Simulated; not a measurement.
# SeS: one candidate of a structure search, part 3 of 3

Aim: relax a trial structure of SeS and see where it ends.

DFT PBE, scalar-relativistic, plane waves, PAW. The steps go on from the part before.

## (4) Final relaxation

The end of the coarse run is the new start.

input.yaml reads:

```yaml
crystal:
  lattice:
    - [3.2697141724, 0.0, 0.0]
    - [-1.6348570862, 2.8316555364, 0.0]
    - [0.0, 0.0, 26.38649216]
  atoms:
    - { symbol: Se, position: [0.6666666667, 0.3333333333, 0.3341670036] }
    - { symbol: S, position: [0.3333333333, 0.6666666667, 0.2722038586] }
  periodic: [true, true, false]
basis:
  ecutwfc: 420
kpoints:
  mp_grid: { grid: [18, 18, 1] }
hamiltonian:
  xc: pbe
scf:
  occupations: { method: gaussian, width: 0.1 }
output:
  forces: true
  stress: true
  eigenvalues: true
  write_density: true
  write_potential: true
  elf: true
  volumetric_format: npy
relax:
  adjacent_minimum: "off"
  f_tol: 0.01
  max_steps: 80
  cell: { stress_2d_tol: 0.02 }
```

The run is started by

```
$ dft run input.yaml --threads 1 --pin off --max-ram 2048MiB --backend cpu --events-out ev --progress --plain --runs-dir out
```

What it wrote, cut to the lines that bear on the results:

```text
Warning: RAYON_NUM_THREADS=1 ignored (pool sized by the plan → 1); use --threads N
[...]
Pseudopotentials: kind: paw
Pseudopotential: Se, paw, valence charge 16, recommended cutoff 420 eV (normal), Se.paw
Pseudopotential: S, paw, valence charge 6, recommended cutoff 420 eV (normal), S.paw
Functional definition: PBE
[...]
Crystal: 2 atoms, lattice volume = 244.305 Å³
[...]
  cell:  # Å, volume = 235.1527 Å³
    - [3.207885321072379, -2.2881271440698448e-18, -5.873194432867696e-81]
    - [-1.6039426605361895, 2.7781101804758808, -1.9322532766891483e-80]
    - [-4.73964972735238e-80, -2.0741942345814328e-79, 26.38649216]
  atoms:
    - { symbol: Se, position: [0.6666666666666667, 0.33333333333333337, 0.33516003752547013] }
    - { symbol: S, position: [0.3333333333333333, 0.6666666666666667, 0.2712108246745298] }
```

It took 81 s on 1 thread of Arm Neoverse V1, shared host; peak memory 0.49 GiB.

Step by step:

```
step  energy from step 1 (eV/cell)  largest force component (eV/Å)  area (Å²)
   1                        0.0000                          0.3095      9.259
   2                       -0.0173                          0.1348      8.964
   3                       -0.0184                          0.0432      8.938
   4                       -0.0186                          0.0003      8.912
   5                       -0.0186                          0.0002      8.912
```

Step 1 is the start. The plane-wave basis is chosen anew at step 5, where the geometry repeats and the energy can jump.

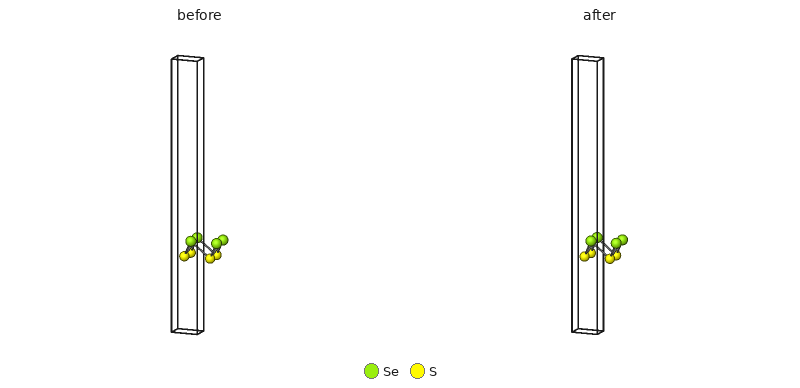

The sheet before (left) and after (right) the relaxation, at one scale.

```
                                               before          after
                                 a (Å)          3.270          3.208
                                 b (Å)          3.270          3.208
                                 γ (°)          120.0          120.0
                        area (Å²/atom)           4.63           4.46
thickness between outermost nuclei (Å)           1.63           1.69
                 shortest distance (Å)          2.497          2.505
                           layer group  p3m1 (No. 69)  p3m1 (No. 69)
```

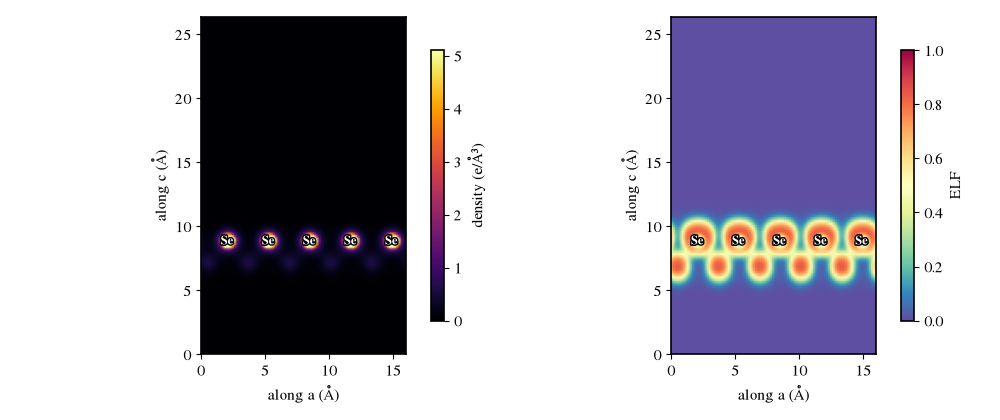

Density (left) and ELF (right) in a lattice plane of the grid's cell (edges 3.21 and 26.39 Å, at 0.333 of the third edge), which holds Se. Only atoms in the plane are labelled; the density scale stops at 5.10 e/Å³. Both are smooth fields of the valence electrons: close to the nuclei they are not physical.

Outside the cores ELF peaks at 0.89 beside S, off the lines to its neighbours, 0.9 Å from S; 0.82 beside Se, off the lines to its neighbours, 0.8 Å from Se.

## (5) Variant: occupations.method tetrahedron, width left out

input.yaml reads:

```yaml
crystal:
  lattice:
    - [3.2078853211, 0.0, 0.0]
    - [-1.6039426605, 2.7781101805, 0.0]
    - [0.0, 0.0, 26.38649216]
  atoms:
    - { symbol: Se, position: [0.6666666667, 0.3333333333, 0.3351600375] }
    - { symbol: S, position: [0.3333333333, 0.6666666667, 0.2712108247] }
  periodic: [true, true, false]
basis:
  ecutwfc: 420
kpoints:
  mp_grid: { grid: [18, 18, 1] }
hamiltonian:
  xc: pbe
scf:
  occupations: { method: tetrahedron }
output:
  forces: true
  eigenvalues: true
  stress: true
```

The run is started by

```
$ dft run input.yaml --threads 1 --pin off --max-ram 2048MiB --backend cpu --events-out ev --progress --plain --runs-dir out
```

What it wrote, cut to the lines that bear on the results:

```text
Warning: output.forces, output.stress, relax.cell or npt_langevin: where a Kohn–Sham band that disperses or a degenerate level is filled in part under the method tetrahedron, the forces or the stress that this run publishes need not agree with its energy (scf.occupations.method in the [...]
Warning: RAYON_NUM_THREADS=1 ignored (pool sized by the plan → 1); use --threads N
[...]
[... 3 set-up lines as earlier in the session ...]
[...]
E sigma→0 (E₀):  -6369.555147 eV
Fermi energy:    -4.479844 eV
[...]
--- Forces (eV/Å), atoms counted from 1 ---
  atom   1  Se     0.00000000    -0.00000000    -0.00203297
  atom   2  S     -0.00000000     0.00000000     0.00203153
[...]
--- 2D stress c σ (N/m, compression-positive) ---
       -0.003623       0.000000       0.000000
        0.000000      -0.003623       0.000000
        0.000000       0.000000       0.000000
  P = ½ c Tr σ = -0.0036 N/m
--- Band table (eV; the first three rows and the last of 37) ---
  k-point 0: bands = ["-53.7958", "-53.7762", "-53.7762", "-53.7360", "-53.7360", "-21.5384", "-16.6484", "-9.0929", "-5.8653", "-5.8653", "-4.1848", "-3.2411", "-3.2411", "-0.7770", "-0.0947"]
[...]
```

It took 15 s on 1 thread of Arm Neoverse V1, shared host; peak memory 0.44 GiB.

```
    run     ending        energy change  gap (eV)  force (eV/Å)  cycles  time
 step 4  converged                    0      0.00          0.00       -  81 s
variant  converged  -0.3 meV/atom (σ→0)      0.00          0.00      10  15 s
```

Changing the smearing hardly moves the energy: -0.3 meV/atom.

## (6) Summary of results

The summary covers parts 1 to 3. Changes of volume or cell count from the first structure of part 1.

| quantity | value |
| --- | --- |
| symmetry at the end (tolerance 0.05 Å) | layer group p3m1 (No. 69) |
| relaxed cell | a = 3.208 Å, b = 3.208 Å, γ = 120.0° |
| area | 4.46 Å²/atom |
| thickness between outermost nuclei | 1.69 Å |
| energy over the elements | +0.79 eV/atom |
| gap on the mesh | none (metal) |

The layer group p3m1 (No. 69) is kept, and the area per atom shrinks by 15.5 % from the first guess. With a positive formation energy it can't be a ground state. No finished test with a distortion of lower symmetry is shown, so the end may be a saddle point. The final runs have no spin polarisation, so no magnetic state was tried and one may lie lower.
